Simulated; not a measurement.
# CH₃Al (singlet): PBE, BLYP, r2SCAN, PBE0, B3LYP, wB97M-V, B2PLYP, RPA-PBE over vertical spin and charge gaps, cc-pVTZ

How well do these functionals follow the top wave-function level for CH₃Al (singlet) over vertical spin and charge gaps?

Program: an electronic-structure code, Gaussian basis. Level of theory: cc-pVTZ, all electrons in the functionals, frozen cores in the correlation of double hybrids and RPA. These are calculated values, not measurements.

The runs, in order: PBE, BLYP, r2SCAN, PBE0, B3LYP, wB97M-V, B2PLYP, RPA-PBE, at charge 0, singlet; charge 0, triplet; charge 1, doublet (not every functional at every point).

4 further runs of the same task are left out: 2 for a known fault of the program, 2 set aside as unsound or not needed.

## Step 1: The geometry

The geometry is a PBE0/def2-TZVP stationary point (not a proven minimum).

5 atoms, charge 0, spin multiplicity 1.

Atoms are counted from 1 here; the program's logs count them from 0.

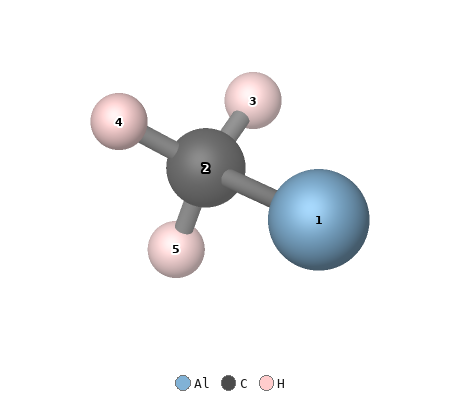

The geometry (aluminium light blue, carbon dark grey, hydrogen pink); atoms are numbered from 1 in the order of the file.

Geometry (Å):

```mol
CH3Al
  3D, bonds by distance, orders not assigned

  5  4  0  0  0  0  0  0  0  0999 V2000
   -0.7408    0.0064    0.0050 Al  0  0
    1.2474   -0.0108   -0.0084 C   0  0
    1.6463   -1.0338   -0.0061 H   0  0
    1.6655    0.4997    0.8692 H   0  0
    1.6535    0.4910   -0.8966 H   0  0
  1  2  8  0
  2  3  8  0
  2  4  8  0
  2  5  8  0
M  END
```

No dispersion term is added; wB97M-V holds VV10 nonlocal correlation. B3LYP takes the VWN-RPA correlation.

The geometry shown and the zero of energy belong to the point charge 0, singlet. The yardstick, UCCSD(T), and other wave-function levels (R restricted, U unrestricted, valence and pair active spaces) come from earlier runs.

## Step 2: PBE, charge 0, singlet

File in.yaml:

```yaml
crystal:
  periodic: [false, false, false]
  atoms:
    - {symbol: Al, position_ang: [-0.740755, 0.006434, 0.005001]}
    - {symbol: C, position_ang: [1.247385, -0.010835, -0.008422]}
    - {symbol: H, position_ang: [1.646285, -1.033829, -0.006127]}
    - {symbol: H, position_ang: [1.665515, 0.499669, 0.869187]}
    - {symbol: H, position_ang: [1.653518, 0.491031, -0.896583]}
basis:
  gaussian: {orbitals: cc-pVTZ}
magnetization: {spin_polarized: true, initial_magnetization: 0}
hamiltonian: {xc: {name: PBE}}
output: {orbitals: {seedname: orbitals}}
```

On the command line:

```
$ dft run in.yaml --threads 1 --pin off --events-out ev --progress --plain --max-ram 4096MiB --backend cpu
```

The program printed (excerpt; [...] marks lines left out):

```text
Functional definition: PBE
  name "PBE"
  cite "Perdew, Burke & Ernzerhof, Phys. Rev. Lett. 77, 3865 (1996) doi:10.1103/PhysRevLett.77.3865"
  parent pbe
[...]
617 factors; their error is unknown
[...]
mean field -7677.15940332 eV, -282.1304043066 hartree, gradient 1.0e-5 eV, S^2 0.000000; 1 other end points of the search recorded, 0 dependent functions left out
reference -7677.15943529 eV, -282.1304054814 hartree; 11, 11 occupied and 95, 95 virtual orbitals, 617 factors
Total energy: -7677.15943529 eV, -282.1304054814 hartree
```

It took 1.7 s on 1 thread of AMD EPYC 7R13, shared host.

From the report: ⟨S²⟩ of the determinant 0.000 (pure singlet: 0.00).

## Step 3: PBE, charge 0, triplet

Changes to in.yaml since step 2:

```diff
@@ -10,3 +10,3 @@
   gaussian: {orbitals: cc-pVTZ}
-magnetization: {spin_polarized: true, initial_magnetization: 0}
+magnetization: {spin_polarized: true, initial_magnetization: 2}
 hamiltonian: {xc: {name: PBE}}
```

On the command line:

```
$ dft run in.yaml --threads 2 --pin off --events-out ev --progress --plain --max-ram 24576MiB --backend cuda --devices 0, --max-vram 18GiB
```

The program printed (excerpt; [...] marks lines left out):

```text
Functional definition: PBE
  name "PBE"
  cite "Perdew, Burke & Ernzerhof, Phys. Rev. Lett. 77, 3865 (1996) doi:10.1103/PhysRevLett.77.3865"
  parent pbe
[...]
617 factors; their error is unknown
[...]
mean field -7675.26799953 eV, -282.0608964991 hartree, gradient 8.3e-6 eV, S^2 2.001752; 4 other end points of the search recorded, 0 dependent functions left out
reference -7675.26803546 eV, -282.0608978197 hartree; 12, 10 occupied and 94, 96 virtual orbitals, 617 factors
Total energy: -7675.26803546 eV, -282.0608978197 hartree
```

Wall time 6.5 s (1 × H100 (card shared with other runs) with 2 threads of AMD EPYC 7R13, shared host); peak host memory 0.76 GiB.

From the report: ⟨S²⟩ of the determinant 2.002 (pure triplet: 2.00).

From charge 0, singlet: +1.891 eV.

## Step 4: PBE, charge 1, doublet

Changes to in.yaml since step 3:

```diff
@@ -10,3 +10,4 @@
   gaussian: {orbitals: cc-pVTZ}
-magnetization: {spin_polarized: true, initial_magnetization: 2}
+total_charge: 1
+magnetization: {spin_polarized: true, initial_magnetization: 1}
 hamiltonian: {xc: {name: PBE}}
```

The command is unchanged.

The program printed (excerpt; [...] marks lines left out):

```text
Functional definition: PBE
  name "PBE"
  cite "Perdew, Burke & Ernzerhof, Phys. Rev. Lett. 77, 3865 (1996) doi:10.1103/PhysRevLett.77.3865"
  parent pbe
[...]
617 factors; their error is unknown
[...]
mean field -7669.50326080 eV, -281.8490462584 hartree, gradient 5.8e-6 eV, S^2 0.753910; 0 other end points of the search recorded, 0 dependent functions left out
reference -7669.50329695 eV, -281.8490475868 hartree; 11, 10 occupied and 95, 96 virtual orbitals, 617 factors
Total energy: -7669.50329695 eV, -281.8490475868 hartree
```

It took 2 s on 1 × H100 (card shared with other runs) with 2 threads of AMD EPYC 7R13, shared host; peak host memory 0.76 GiB.

From the report: ⟨S²⟩ of the determinant 0.754 (pure doublet: 0.75).

From charge 0, singlet: +7.656 eV.

## Step 5: BLYP, charge 0, singlet

Changes to in.yaml since step 4:

```diff
@@ -10,5 +10,3 @@
   gaussian: {orbitals: cc-pVTZ}
-total_charge: 1
-magnetization: {spin_polarized: true, initial_magnetization: 1}
-hamiltonian: {xc: {name: PBE}}
-output: {orbitals: {seedname: orbitals}}
+magnetization: {spin_polarized: true, initial_magnetization: 0}
+hamiltonian: {xc: {name: BLYP}}
```

On the command line:

```
$ dft run in.yaml --threads 1 --pin off --events-out ev --progress --plain --max-ram 4096MiB --backend cpu
```

The program printed (excerpt; [...] marks lines left out):

```text
Functional definition: BLYP
  name "BLYP"
  cite "Becke, Phys. Rev. A 38, 3098 (1988) doi:10.1103/PhysRevA.38.3098"
  cite "Lee, Yang & Parr, Phys. Rev. B 37, 785 (1988) doi:10.1103/PhysRevB.37.785"
[...]
617 factors; their error is unknown
[...]
mean field -7682.04722562 eV, -282.3100284631 hartree, gradient 5.2e-6 eV, S^2 0.000000; 1 other end points of the search recorded, 0 dependent functions left out
reference -7682.04750539 eV, -282.3100387443 hartree; 11, 11 occupied and 95, 95 virtual orbitals, 617 factors
Total energy: -7682.04750539 eV, -282.3100387443 hartree
```

Wall time 1.9 s (1 thread of AMD EPYC 7R13, shared host).

From the report: ⟨S²⟩ of the determinant 0.000 (pure singlet: 0.00).

## Step 6: BLYP, charge 0, triplet

Changes to in.yaml since step 5:

```diff
@@ -10,3 +10,3 @@
   gaussian: {orbitals: cc-pVTZ}
-magnetization: {spin_polarized: true, initial_magnetization: 0}
+magnetization: {spin_polarized: true, initial_magnetization: 2}
 hamiltonian: {xc: {name: BLYP}}
```

On the command line:

```
$ dft run in.yaml --threads 2 --pin off --events-out ev --progress --plain --max-ram 24576MiB --backend cuda --devices 0, --max-vram 18GiB
```

The program printed (excerpt; [...] marks lines left out):

```text
Functional definition: BLYP
  name "BLYP"
  cite "Becke, Phys. Rev. A 38, 3098 (1988) doi:10.1103/PhysRevA.38.3098"
  cite "Lee, Yang & Parr, Phys. Rev. B 37, 785 (1988) doi:10.1103/PhysRevB.37.785"
[...]
617 factors; their error is unknown
[...]
mean field -7679.96443946 eV, -282.2334874834 hartree, gradient 3.5e-6 eV, S^2 2.001965; 4 other end points of the search recorded, 0 dependent functions left out
reference -7679.96470933 eV, -282.2334974010 hartree; 12, 10 occupied and 94, 96 virtual orbitals, 617 factors
Total energy: -7679.96470933 eV, -282.2334974010 hartree
```

Wall time 5.5 s (1 × H100 (card shared with other runs) with 2 threads of AMD EPYC 7R13, shared host); peak host memory 0.77 GiB.

From the report: ⟨S²⟩ of the determinant 2.002 (pure triplet: 2.00).

From charge 0, singlet: +2.083 eV.

## Step 7: r2SCAN, charge 0, singlet

Changes to in.yaml since step 6:

```diff
@@ -10,3 +10,4 @@
   gaussian: {orbitals: cc-pVTZ}
-magnetization: {spin_polarized: true, initial_magnetization: 2}
-hamiltonian: {xc: {name: BLYP}}
+magnetization: {spin_polarized: true, initial_magnetization: 0}
+hamiltonian: {xc: {name: r2SCAN}}
+output: {forces: true}
```

On the command line:

```
$ dft run in.yaml --threads 1 --pin off --events-out ev --progress --plain --max-ram 4096MiB --backend cpu
```

The program printed (excerpt; [...] marks lines left out):

```text
Functional definition: r2SCAN
  name "r2SCAN"
  cite "Furness, Kaplan, Ning, Perdew & Sun, J. Phys. Chem. Lett. 11, 8208 (2020) doi:10.1021/acs.jpclett.0c02405"
  cite "Furness, Kaplan, Ning, Perdew & Sun, J. Phys. Chem. Lett. 11, 9248 (2020) doi:10.1021/acs.jpclett.0c03077"
  parent r2scan
[...]
617 factors; their error is unknown
[...]
Atom 1 at     1.247385    -0.010835    -0.008422 Å, force    -0.022227     0.000263     0.000150 eV/Å
Atom 2 at     1.646285    -1.033829    -0.006127 Å, force     0.015357     0.029074    -0.000247 eV/Å
Atom 3 at     1.665515     0.499669     0.869187 Å, force     0.014823    -0.014883    -0.025349 eV/Å
Atom 4 at     1.653518     0.491031    -0.896583 Å, force     0.015167    -0.014635     0.025289 eV/Å
Dipole moment:     0.185616    -0.001611    -0.001253 e Å
```

Run time: 4.8 s. Hardware: 1 thread of AMD EPYC 7R13, shared host.

From the report: ⟨S²⟩ of the determinant 0.000 (pure singlet: 0.00).

## Step 8: r2SCAN, charge 0, triplet

Changes to in.yaml since step 7:

```diff
@@ -10,3 +10,3 @@
   gaussian: {orbitals: cc-pVTZ}
-magnetization: {spin_polarized: true, initial_magnetization: 0}
+magnetization: {spin_polarized: true, initial_magnetization: 2}
 hamiltonian: {xc: {name: r2SCAN}}
```

On the command line:

```
$ dft run in.yaml --threads 2 --pin off --events-out ev --progress --plain --max-ram 24576MiB --backend cuda --devices 0, --max-vram 18GiB
```

The program printed:

```text
Functional definition: r2SCAN
  name "r2SCAN"
  cite "Furness, Kaplan, Ning, Perdew & Sun, J. Phys. Chem. Lett. 11, 8208 (2020) doi:10.1021/acs.jpclett.0c02405"
  cite "Furness, Kaplan, Ning, Perdew & Sun, J. Phys. Chem. Lett. 11, 9248 (2020) doi:10.1021/acs.jpclett.0c03077"
  parent r2scan
  parameter k0 = 0.174
  parameter k1 = 0.065
  parameter a1 = 4.9479
  exchange = r2scan_x(k0 = k0, k1 = k1, a1 = a1)
  correlation = r2scan_c
617 factors; their error is unknown
mean field evaluation 1: about -7670.3762 eV, gradient 4.2e1 eV
mean field evaluation 2: about -7641.4075 eV, gradient 6.3e1 eV
mean field evaluation 4: about -7679.1732 eV, gradient 2.0e0 eV
mean field evaluation 8: about -7679.2000 eV, gradient 1.8e-1 eV
mean field evaluation 16: about -7679.2001 eV, gradient 6.7e-5 eV
mean field evaluation 32: about -7679.1155 eV, gradient 2.5e0 eV
mean field -7679.20007687 eV, -282.2053976761 hartree, gradient 3.9e-10 eV, S^2 2.004129; 3 other end points of the search recorded, 0 dependent functions left out
the calculation of the forces begins
reference -7679.20009108 eV, -282.2053981985 hartree; 12, 10 occupied and 94, 96 virtual orbitals, 617 factors
Total energy: -7679.20009108 eV, -282.2053981985 hartree
Atom 0 at    -0.740755     0.006434     0.005001 Å, force    -0.068620    -0.079319     0.000854 eV/Å
Atom 1 at     1.247385    -0.010835    -0.008422 Å, force     0.764970     0.296360    -0.006647 eV/Å
Atom 2 at     1.646285    -1.033829    -0.006127 Å, force    -0.275398     0.059072     0.001582 eV/Å
Atom 3 at     1.665515     0.499669     0.869187 Å, force    -0.210934    -0.138386    -0.065267 eV/Å
Atom 4 at     1.653518     0.491031    -0.896583 Å, force    -0.210018    -0.137727     0.069478 eV/Å
Dipole moment:     0.129703     0.007671    -0.000919 e Å
```

Run time: 4.9 s. Hardware: 1 × H100 (card shared with other runs) with 2 threads of AMD EPYC 7R13, shared host; peak host memory 0.79 GiB.

From the report: ⟨S²⟩ of the determinant 2.004 (pure triplet: 2.00).

From charge 0, singlet: +1.720 eV.

## Step 9: r2SCAN, charge 1, doublet

Changes to in.yaml since step 8:

```diff
@@ -10,4 +10,4 @@
   gaussian: {orbitals: cc-pVTZ}
-magnetization: {spin_polarized: true, initial_magnetization: 2}
+total_charge: 1
+magnetization: {spin_polarized: true, initial_magnetization: 1}
 hamiltonian: {xc: {name: r2SCAN}}
-output: {forces: true}
```

Same command.

The program printed (excerpt; [...] marks lines left out):

```text
Functional definition: r2SCAN
  name "r2SCAN"
  cite "Furness, Kaplan, Ning, Perdew & Sun, J. Phys. Chem. Lett. 11, 8208 (2020) doi:10.1021/acs.jpclett.0c02405"
  cite "Furness, Kaplan, Ning, Perdew & Sun, J. Phys. Chem. Lett. 11, 9248 (2020) doi:10.1021/acs.jpclett.0c03077"
  parent r2scan
[...]
617 factors; their error is unknown
[...]
mean field -7673.34253578 eV, -281.9901370116 hartree, gradient 2.0e-5 eV, S^2 0.760458; 0 other end points of the search recorded, 0 dependent functions left out
reference -7673.34254986 eV, -281.9901375290 hartree; 11, 10 occupied and 95, 96 virtual orbitals, 617 factors
Total energy: -7673.34254986 eV, -281.9901375290 hartree
```

Wall time 6 s (1 × H100 (card shared with other runs) with 2 threads of AMD EPYC 7R13, shared host); peak host memory 0.78 GiB.

From the report: ⟨S²⟩ of the determinant 0.760 (pure doublet: 0.75).

From charge 0, singlet: +7.578 eV.

## Step 10: PBE0, charge 0, singlet

Changes to in.yaml since step 9:

```diff
@@ -10,4 +10,4 @@
   gaussian: {orbitals: cc-pVTZ}
-total_charge: 1
-magnetization: {spin_polarized: true, initial_magnetization: 1}
-hamiltonian: {xc: {name: r2SCAN}}
+magnetization: {spin_polarized: true, initial_magnetization: 0}
+hamiltonian: {xc: {name: PBE0}}
+output: {forces: true, orbitals: {seedname: orbitals}}
```

On the command line:

```
$ dft run in.yaml --threads 1 --pin off --events-out ev --progress --plain --max-ram 4096MiB --backend cpu
```

The program printed (excerpt; [...] marks lines left out):

```text
Functional definition: PBE0
  name "PBE0"
  cite "Adamo & Barone, J. Chem. Phys. 110, 6158 (1999) doi:10.1063/1.478522"
  cite "Perdew, Burke & Ernzerhof, Phys. Rev. Lett. 77, 3865 (1996) doi:10.1103/PhysRevLett.77.3865"
  parent pbe
[...]
638 factors; their error is unknown
[...]
mean field -7677.99118421 eV, -282.1609716904 hartree, gradient 3.4e-5 eV, S^2 0.000000; 2 other end points of the search recorded, 0 dependent functions left out
[...]
Atom 1 at     1.247385    -0.010835    -0.008422 Å, force     0.069554    -0.000615    -0.000470 eV/Å
Atom 2 at     1.646285    -1.033829    -0.006127 Å, force    -0.001716     0.019622    -0.000084 eV/Å
Atom 3 at     1.665515     0.499669     0.869187 Å, force    -0.002098    -0.009867    -0.016922 eV/Å
Atom 4 at     1.653518     0.491031    -0.896583 Å, force    -0.001867    -0.009701     0.017044 eV/Å
Dipole moment:     0.170707    -0.001479    -0.001153 e Å
```

It took 2.5 s on 1 thread of AMD EPYC 7R13, shared host.

From the report: ⟨S²⟩ of the determinant 0.000 (pure singlet: 0.00).

## Step 11: PBE0, charge 0, triplet

Changes to in.yaml since step 10:

```diff
@@ -10,3 +10,3 @@
   gaussian: {orbitals: cc-pVTZ}
-magnetization: {spin_polarized: true, initial_magnetization: 0}
+magnetization: {spin_polarized: true, initial_magnetization: 2}
 hamiltonian: {xc: {name: PBE0}}
```

On the command line:

```
$ dft run in.yaml --threads 2 --pin off --events-out ev --progress --plain --max-ram 24576MiB --backend cuda --devices 0, --max-vram 18GiB
```

The program printed (excerpt; [...] marks lines left out):

```text
Functional definition: PBE0
  name "PBE0"
  cite "Adamo & Barone, J. Chem. Phys. 110, 6158 (1999) doi:10.1063/1.478522"
  cite "Perdew, Burke & Ernzerhof, Phys. Rev. Lett. 77, 3865 (1996) doi:10.1103/PhysRevLett.77.3865"
  parent pbe
[...]
638 factors; their error is unknown
[...]
mean field -7676.12629390 eV, -282.0924382355 hartree, gradient 1.4e-10 eV, S^2 2.003078; 4 other end points of the search recorded, 0 dependent functions left out
[...]
Atom 1 at     1.247385    -0.010835    -0.008422 Å, force     0.842011     0.285242    -0.007116 eV/Å
Atom 2 at     1.646285    -1.033829    -0.006127 Å, force    -0.301524     0.043262     0.001837 eV/Å
Atom 3 at     1.665515     0.499669     0.869187 Å, force    -0.241219    -0.126667    -0.054419 eV/Å
Atom 4 at     1.653518     0.491031    -0.896583 Å, force    -0.240449    -0.126113     0.058928 eV/Å
Dipole moment:     0.144310     0.007618    -0.001018 e Å
```

Wall time 13 s (1 × H100 (card shared with other runs) with 2 threads of AMD EPYC 7R13, shared host); peak host memory 0.79 GiB.

From the report: ⟨S²⟩ of the determinant 2.003 (pure triplet: 2.00).

From charge 0, singlet: +1.865 eV.

## Step 12: PBE0, charge 1, doublet

Changes to in.yaml since step 11:

```diff
@@ -10,4 +10,5 @@
   gaussian: {orbitals: cc-pVTZ}
-magnetization: {spin_polarized: true, initial_magnetization: 2}
+total_charge: 1
+magnetization: {spin_polarized: true, initial_magnetization: 1}
 hamiltonian: {xc: {name: PBE0}}
-output: {forces: true, orbitals: {seedname: orbitals}}
+output: {orbitals: {seedname: orbitals}}
```

Launched as before.

The program printed (excerpt; [...] marks lines left out):

```text
Functional definition: PBE0
  name "PBE0"
  cite "Adamo & Barone, J. Chem. Phys. 110, 6158 (1999) doi:10.1063/1.478522"
  cite "Perdew, Burke & Ernzerhof, Phys. Rev. Lett. 77, 3865 (1996) doi:10.1103/PhysRevLett.77.3865"
  parent pbe
[...]
638 factors; their error is unknown
[...]
mean field -7670.31884343 eV, -281.8790183672 hartree, gradient 4.1e-5 eV, S^2 0.758065; 0 other end points of the search recorded, 0 dependent functions left out
reference -7670.31887083 eV, -281.8790193741 hartree; 11, 10 occupied and 95, 96 virtual orbitals, 638 factors
Total energy: -7670.31887083 eV, -281.8790193741 hartree
```

Run time: 6.5 s. Hardware: 1 × H100 (card shared with other runs) with 2 threads of AMD EPYC 7R13, shared host; peak host memory 0.78 GiB.

From the report: ⟨S²⟩ of the determinant 0.758 (pure doublet: 0.75).

From charge 0, singlet: +7.672 eV.

## Step 13: B3LYP, charge 0, singlet

Changes to in.yaml since step 12:

```diff
@@ -10,5 +10,3 @@
   gaussian: {orbitals: cc-pVTZ}
-total_charge: 1
-magnetization: {spin_polarized: true, initial_magnetization: 1}
-hamiltonian: {xc: {name: PBE0}}
-output: {orbitals: {seedname: orbitals}}
+magnetization: {spin_polarized: true, initial_magnetization: 0}
+hamiltonian: {xc: {name: B3LYP}}
```

On the command line:

```
$ dft run in.yaml --threads 1 --pin off --events-out ev --progress --plain --max-ram 4096MiB --backend cpu
```

The program printed (excerpt; [...] marks lines left out):

```text
Functional definition: B3LYP
  name "B3LYP"
  cite "Stephens, Devlin, Chabalowski & Frisch, J. Phys. Chem. 98, 11623 (1994) doi:10.1021/j100096a001"
  cite "Becke, Phys. Rev. A 38, 3098 (1988) doi:10.1103/PhysRevA.38.3098"
  cite "Lee, Yang & Parr, Phys. Rev. B 37, 785 (1988) doi:10.1103/PhysRevB.37.785"
  cite "Vosko, Wilk & Nusair, Can. J. Phys. 58, 1200 (1980) doi:10.1139/p80-159"
[...]
629 factors; their error is unknown
[...]
mean field -7683.30331166 eV, -282.3561887734 hartree, gradient 4.6e-5 eV, S^2 0.000000; 1 other end points of the search recorded, 0 dependent functions left out
reference -7683.30351801 eV, -282.3561963565 hartree; 11, 11 occupied and 95, 95 virtual orbitals, 629 factors
Total energy: -7683.30351801 eV, -282.3561963565 hartree
```

It took 2.1 s on 1 thread of AMD EPYC 7R13, shared host.

From the report: ⟨S²⟩ of the determinant 0.000 (pure singlet: 0.00).

## Step 14: B3LYP, charge 0, triplet

Changes to in.yaml since step 13:

```diff
@@ -10,3 +10,3 @@
   gaussian: {orbitals: cc-pVTZ}
-magnetization: {spin_polarized: true, initial_magnetization: 0}
+magnetization: {spin_polarized: true, initial_magnetization: 2}
 hamiltonian: {xc: {name: B3LYP}}
```

On the command line:

```
$ dft run in.yaml --threads 2 --pin off --events-out ev --progress --plain --max-ram 24576MiB --backend cuda --devices 0, --max-vram 18GiB
```

The program printed (excerpt; [...] marks lines left out):

```text
Functional definition: B3LYP
  name "B3LYP"
  cite "Stephens, Devlin, Chabalowski & Frisch, J. Phys. Chem. 98, 11623 (1994) doi:10.1021/j100096a001"
  cite "Becke, Phys. Rev. A 38, 3098 (1988) doi:10.1103/PhysRevA.38.3098"
  cite "Lee, Yang & Parr, Phys. Rev. B 37, 785 (1988) doi:10.1103/PhysRevB.37.785"
  cite "Vosko, Wilk & Nusair, Can. J. Phys. 58, 1200 (1980) doi:10.1139/p80-159"
[...]
629 factors; their error is unknown
[...]
mean field -7681.22730035 eV, -282.2798967651 hartree, gradient 3.7e-6 eV, S^2 2.003098; 4 other end points of the search recorded, 0 dependent functions left out
reference -7681.22750026 eV, -282.2799041116 hartree; 12, 10 occupied and 94, 96 virtual orbitals, 629 factors
Total energy: -7681.22750026 eV, -282.2799041116 hartree
```

Wall time 7 s (1 × H100 (card shared with other runs) with 2 threads of AMD EPYC 7R13, shared host); peak host memory 0.79 GiB.

From the report: ⟨S²⟩ of the determinant 2.003 (pure triplet: 2.00).

From charge 0, singlet: +2.076 eV.

## Step 15: B3LYP, charge 1, doublet

Changes to in.yaml since step 14:

```diff
@@ -10,3 +10,4 @@
   gaussian: {orbitals: cc-pVTZ}
-magnetization: {spin_polarized: true, initial_magnetization: 2}
+total_charge: 1
+magnetization: {spin_polarized: true, initial_magnetization: 1}
 hamiltonian: {xc: {name: B3LYP}}
```

Same command.

The program printed (excerpt; [...] marks lines left out):

```text
Functional definition: B3LYP
  name "B3LYP"
  cite "Stephens, Devlin, Chabalowski & Frisch, J. Phys. Chem. 98, 11623 (1994) doi:10.1021/j100096a001"
  cite "Becke, Phys. Rev. A 38, 3098 (1988) doi:10.1103/PhysRevA.38.3098"
  cite "Lee, Yang & Parr, Phys. Rev. B 37, 785 (1988) doi:10.1103/PhysRevB.37.785"
  cite "Vosko, Wilk & Nusair, Can. J. Phys. 58, 1200 (1980) doi:10.1139/p80-159"
[...]
629 factors; their error is unknown
[...]
mean field -7675.53693731 eV, -282.0707797804 hartree, gradient 2.6e-5 eV, S^2 0.756508; 0 other end points of the search recorded, 0 dependent functions left out
reference -7675.53713866 eV, -282.0707871798 hartree; 11, 10 occupied and 95, 96 virtual orbitals, 629 factors
Total energy: -7675.53713866 eV, -282.0707871798 hartree
```

It took 5.5 s on 1 × H100 (card shared with other runs) with 2 threads of AMD EPYC 7R13, shared host; peak host memory 0.78 GiB.

From the report: ⟨S²⟩ of the determinant 0.757 (pure doublet: 0.75).

From charge 0, singlet: +7.766 eV.

[end of part 1 of 2]
